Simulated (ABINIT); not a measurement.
# A GW chain in ABINIT: BaF2 (Frankdicksonite)

Wanted: ground state, empty states, screening and self-energy for BaF2 (Frankdicksonite).

Program: ABINIT 10.8.3. Level of theory: LDA and many-body steps on it, plane waves. Results are calculated unless marked as measured.

## (1) The starting structure

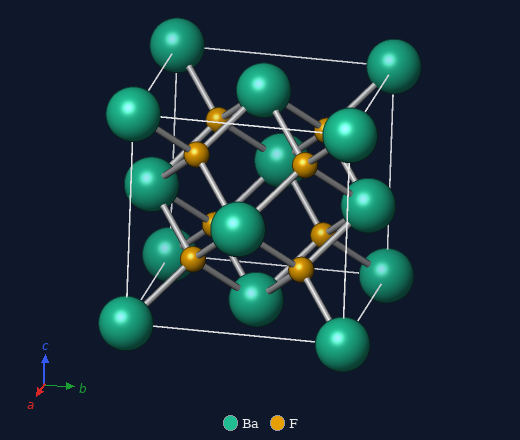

The cell as given, slightly off an axis (barium teal, fluorine orange). This picture shows the conventional cell, with its axes. Some periodic images of atoms are drawn too.

The cell and positions come from the Crystallography Open Database and are kept as given unless a step says otherwise. Spin-orbit coupling is left out unless a step names it.

## (2) Ground state

This step: ABINIT 10.8.3; DFT, LDA, plane waves, norm-conserving pseudopotentials.

The ground-state density comes first.

Input file run.abi:

```
acell 3*1.0 Angstrom
rprim 
  0.000000000000 3.100050000000 3.100050000000
  3.100050000000 0.000000000000 3.100050000000
  3.100050000000 3.100050000000 0.000000000000
ntypat 2
znucl 56 9
natom 3
typat 1 2 2
xred 
  0.000000000000 0.000000000000 0.000000000000
  0.250000000000 0.250000000000 0.250000000000
  0.750000000000 0.750000000000 0.750000000000
pp_dirpath "pseudos"
pseudos "Ba.upf, F.upf"
ecut 36
ngkpt 6 6 6
nshiftk 1
shiftk 0 0 0
kptopt 1
chksymbreak 0
nband 17
occopt 1
tolvrs 1e-10
nstep 60
prtwf 0
optforces 0
optstress 0
indata_prefix "in"
outdata_prefix "out"
tmpdata_prefix "tmp"
```

Started as:

```bash
> OMP_NUM_THREADS=1 mpirun -n 4 abinit run.abi > log
```

Numbers of over 12 decimals in the logs are rounded to 6 here.

Log:

```text
.Version 10.8.3 of ABINIT. v10.8.2 released Aug 2026.

 Symmetries : space group Fm -3 m (#225); Bravais cF (face-center cubic)
================================================================================
 Values of the parameters that define the memory need of the present run
     intxc =       0    ionmov =       0      iscf =       7    lmnmax =       6
     lnmax =       6     mgfft =      48  mpssoang =       3    mqgrid =    3001
     natom =       3  nloc_mem =       1    nspden =       1   nspinor =       1
    nsppol =       1      nsym =      48    n1xccc =    2501    ntypat =       2
    occopt =       1   xclevel =       1
-    mband =          17        mffmem =           1         mkmem =           4
       mpw =        4168          nfft =      110592          nkpt =          16
================================================================================
  Rough estimation (10% accuracy) of disk space for files :
================================================================================

--------------------------------------------------------------------------------
------------- Echo of variables that govern the present computation ------------
--------------------------------------------------------------------------------
 -outvars: echo values of preprocessed input variables --------
            acell      1.8897261259E+00  1.8897261259E+00  1.8897261259E+00 Bohr

      chksymbreak           0
             ecut      3.60000000E+01 Hartree
-          fftalg         312

              ixc       -1012
              kpt      0.00000000E+00  0.00000000E+00  0.00000000E+00
                       1.66666667E-01  0.00000000E+00  0.00000000E+00
                       3.33333333E-01  0.00000000E+00  0.00000000E+00
                       5.00000000E-01  0.00000000E+00  0.00000000E+00
                       1.66666667E-01  1.66666667E-01  0.00000000E+00
                       3.33333333E-01  1.66666667E-01  0.00000000E+00
                       5.00000000E-01  1.66666667E-01  0.00000000E+00
                      -3.33333333E-01  1.66666667E-01  0.00000000E+00
                      -1.66666667E-01  1.66666667E-01  0.00000000E+00
   [... 5 further rows ...]
                      -3.33333333E-01  3.33333333E-01  1.66666667E-01
                      -3.33333333E-01  5.00000000E-01  1.66666667E-01
         kptrlatt        6    0    0      0    6    0      0    0    6
          kptrlen      4.97088612E+01
P           mkmem           4
            natom           3
            nband          17
            ngfft          48      48      48
             nkpt          16
            nstep          60
             nsym          48
           ntypat           2
              occ      2.000000  2.000000  2.000000  2.000000  2.000000  2.000000
                       2.000000  2.000000  2.000000  2.000000  2.000000  2.000000
                       0.000000  0.000000  0.000000  0.000000  0.000000
        optforces           0
        optstress           0
            prtwf           0
            rprim      0.0000000000E+00  3.1000500000E+00  3.1000500000E+00
[...]
spgroup         225

           tolvrs      1.00000000E-10

             xred      0.0000000000E+00  0.0000000000E+00  0.0000000000E+00
[...]
znucl       56.00000    9.00000

================================================================================

 chkinp: Checking input parameters for consistency.

================================================================================
== DATASET  1 ==================================================================
-   mpi_nproc: 4, omp_nthreads: 1 (-1 if OMP is not activated)

--- !DatasetInfo
iteration_state: {dtset: 1, }
dimensions: {natom: 3, nkpt: 16, mband: 17, nsppol: 1, nspinor: 1, nspden: 1, mpw: 4168, }
cutoff_energies: {ecut:  36.0, pawecutdg:  -1.0, }
electrons: {nelect:   2.40000000E+01, charge:   0.00000000E+00, occopt:   1.00000000E+00, tsmear:   1.00000000E-02, }

 Real(R)+Recip(G) space primitive vectors, cartesian coordinates (Bohr,Bohr^-1):
 R(1)=  0.0000000  5.8582455  5.8582455  G(1)= -0.0853498  0.0853498  0.0853498
 R(2)=  5.8582455  0.0000000  5.8582455  G(2)=  0.0853498 -0.0853498  0.0853498
 R(3)=  5.8582455  5.8582455  0.0000000  G(3)=  0.0853498  0.0853498 -0.0853498
 Unit cell volume ucvol=  4.0209872E+02 bohr^3
 Angles (23,13,12)=  6.00000000E+01  6.00000000E+01  6.00000000E+01 degrees

 getcut: wavevector=  0.0000  0.0000  0.0000  ngfft=  48  48  48
         ecut(hartree)=     36.000   => boxcut(ratio)=   2.14507

--- Pseudopotential description ------------------------------------------------
- Ba Generated using ONCVPSP code by D. R. Hamann
- 56.00000  10.00000  180309                  znucl, zion, pspdat
12 -1012 2 -1 1912                            pspcod,pspxc,lmax,lloc,mmax
     nproj     2     2     2
  pspatm : epsatm=   25.95172157
         --- l  ekb(1:nproj) -->
[...]
pspatm: atomic psp has been read  and splines computed

- F Generated using ONCVPSP code by D. R. Hamann
-  9.00000   7.00000  201202                  znucl, zion, pspdat
12 -1012 2 -1 824                             pspcod,pspxc,lmax,lloc,mmax
     nproj     2     2     1
  pspatm : epsatm=    4.94580260
         --- l  ekb(1:nproj) -->
[...]
2   -2.364936
 pspatm: atomic psp has been read  and splines computed

   8.60239842E+02                                ecore*ucvol(ha*bohr**3)
--------------------------------------------------------------------------------

_setup2: Arith. and geom. avg. npw (full set) are    4149.477    4149.461

================================================================================

--- !BeginCycle
iteration_state: {dtset: 1, }
solver: {iscf: 7, nstep: 60, nline: 4, wfoptalg: 0, }
tolerances: {tolvrs: 1.00E-10, }

     iter   Etot(hartree)      deltaE(h)  residm     vres2
 ETOT  1  -77.406965335398    -7.741E+01 7.960E-02 5.444E+02
 ETOT  2  -77.400123162225     6.842E-03 1.968E-03 6.450E+02
 ETOT  3  -77.577510762581    -1.774E-01 2.547E-03 1.848E+01
 ETOT  4  -77.581371114101    -3.860E-03 3.836E-04 1.155E-01
 ETOT  5  -77.581394512666    -2.340E-05 9.348E-04 5.498E-03
 ETOT  6  -77.581394658375    -1.457E-07 1.279E-03 3.711E-04
 ETOT  7  -77.581394666616    -8.241E-09 4.928E-04 4.427E-06
 ETOT  8  -77.581394667941    -1.325E-09 5.293E-04 1.551E-07
 ETOT  9  -77.581394667944    -2.800E-12 1.104E-04 1.820E-08
 ETOT 10  -77.581394667947    -2.657E-12 1.110E-04 1.494E-11

 At SCF step   10       vres2   =  1.49E-11 < tolvrs=  1.00E-10 =>converged.

--- !ResultsGS
iteration_state: {dtset: 1, }
comment   : Summary of ground state results
lattice_vectors:
- [  0.0000000,   5.8582455,   5.8582455, ]
- [  5.8582455,   0.0000000,   5.8582455, ]
- [  5.8582455,   5.8582455,   0.0000000, ]
lattice_lengths: [   8.28481,    8.28481,    8.28481, ]
lattice_angles: [ 60.000,  60.000,  60.000, ] # degrees, (23, 13, 12)
lattice_volume:   4.0209872E+02
convergence: {deltae: -2.657E-12, res2:  1.494E-11, residm:  1.110E-04, diffor:  0.000E+00, }
etotal    :  -7.75813947E+01
entropy   :   0.00000000E+00
fermie    :   1.26191632E-02
cartesian_stress_tensor: null
pressure_GPa: null
xred      :
- [  0.0000E+00,   0.0000E+00,   0.0000E+00, Ba]
- [  2.5000E-01,   2.5000E-01,   2.5000E-01,  F]
- [  7.5000E-01,   7.5000E-01,   7.5000E-01,  F]
cartesian_forces: null
force_length_stats: {min: null, max: null, mean: null, }

 Integrated electronic density in atomic spheres:
 ------------------------------------------------
 Atom  Sphere_radius  Integrated_density
[...]
2        2.00000          7.00336161
    3        2.00000          7.00336161
================================================================================

 ----iterations are completed or convergence reached----

 Mean square residual over all n,k,spin=   49.968E-08; max=  11.097E-05
 reduced coordinates (array xred) for    3 atoms
       0.000000000000      0.000000000000      0.000000000000
       0.250000000000      0.250000000000      0.250000000000
       0.750000000000      0.750000000000      0.750000000000
 rms dE/dt=  0.0000E+00; max dE/dt=  0.0000E+00; dE/dt below (all hartree)
    1       0.000000000000      0.000000000000      0.000000000000
    2       0.000000000000      0.000000000000      0.000000000000
    3       0.000000000000      0.000000000000      0.000000000000

 cartesian coordinates (angstrom) at end:
    1      0.000000     0.000000     0.000000
    2      1.550025     1.550025     1.550025
    3      4.650075     4.650075     4.650075
 length scales=  1.889726125908  1.889726125908  1.889726125908 bohr
              =  1.000000000000  1.000000000000  1.000000000000 angstroms
 prteigrs : about to open file out_EIG
 Fermi (or HOMO) energy (hartree) =   0.01262   Average Vxc (hartree)=  -0.34980
 Eigenvalues (hartree) for nkpt=  16  k points:
 kpt#   1, nband= 17, wtk=  0.00463, kpt=  0.0000  0.0000  0.0000 (reduced coord)
  -0.83053   -0.66507   -0.66420   -0.27156   -0.27156   -0.27156   -0.04290   -0.04290
  -0.04290    0.00987    0.00987    0.00987    0.24970    0.34961    0.34961    0.43126
   0.43126
 prteigrs : prtvol=0 or 1, do not print more k-points.

--- !EnergyTerms
iteration_state     : {dtset: 1, }
comment             : Components of total free energy in Hartree
kinetic             :  3.87808713333985E+01
hartree             :  2.07850483200106E+01
xc                  : -1.75220130689919E+01
Ewald energy        : -5.28801067633084E+01
psp_core            :  2.13937472149327E+00
local_psp           : -6.69855380113335E+01
non_local_psp       : -1.89903119921502E+00
total_energy        : -7.75813946679465E+01
total_energy_eV     : -2.11109729581138E+03
band_energy         : -6.10544920758584E+00

== END DATASET(S) ==============================================================
================================================================================

 -outvars: echo values of variables after computation  --------
           etotal     -7.7581394668E+01
            nband          17
             nkpt          16
          spgroup         225
 [... the other variables as echoed above ...]

 Calculation completed.
```

Wall time 9.5 s (4 MPI ranks of Arm Neoverse V2, shared host); peak memory 0.34 GiB; 38 s of CPU time.

This step gave:

* total energy: -2111.0973 eV
* gap: 6.451 eV
* k of the valence top: -0.1667, 0.1667, 0
* k of the conduction bottom: 0, 0, 0
* least direct gap: 6.526 eV

The gap is indirect, with the least direct gap 0.07 eV higher.

(Continued in part 2 of 3.)

[Paths, hosts, dates, memory and timing lines, banners, echoed tables and standing remarks are left out of the program output.]

[Logs are printed without paths, hosts, clocks, repeated set-up lines and the standing remarks that a program may print on its own settings, such as how far it seeks lower states.]

[Runs of the session that timed out or met a known fault of the program may be left out.]

[Hosts, paths, dates, database ids (printed as entryN), source tags and the programs' standing remarks are cut or masked in the printed files.]

[G0W0 gaps are taken among the corrected bands and points alone; a level outside them can change the order at an edge.]

[Where the unnamed code stands beside ABINIT at settings called matched, ABINIT's density can come from a denser mesh and the files from another edition; pairs whose starting gaps differed by over 0.03 eV were left out, so agreement reads better than it is.]
